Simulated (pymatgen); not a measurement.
# Reading strain from powder lines: CsHg₂

CsHg₂ (space group Imma, No. 74); a = 5.525 Å, b = 8.871 Å and c = 9.541 Å (computed by DFT). Kinematic patterns for X-rays of 1.39222 Å, computed for this cell and for copies with all axes scaled by −2.0 % and −1.0 %.

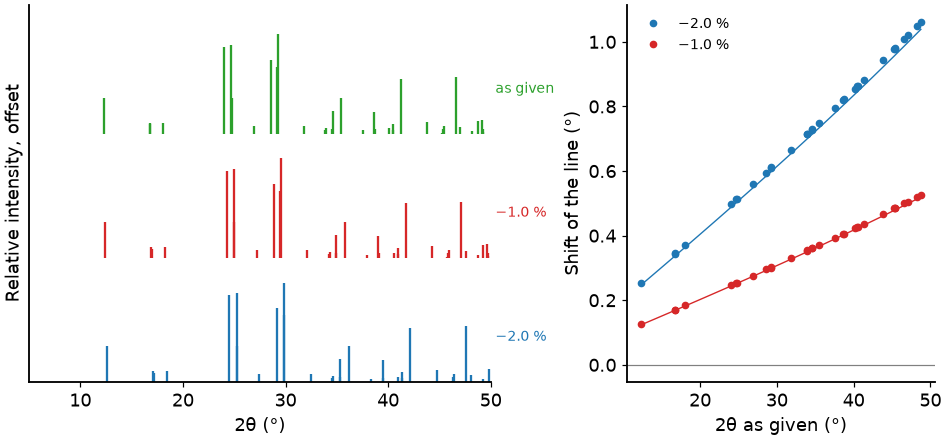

When every axis shrinks by 2.0 %, (011) at 12.30° moves by 0.25° and (312) at 48.75° by 1.06°. Differentiating Bragg's law gives Δ(2θ) = −2 tan θ · Δd/d (the curves on the right), so the same strain shifts lines at high angles most. That's why lattice constants are best taken from them. The run says nothing on whether this crystal structure is the stable one.

Wall times of the underlying runs (pymatgen, X-ray powder pattern, CsHg2): 3 runs, 1.2 s each, on 1 thread of Arm Neoverse V2, shared host.
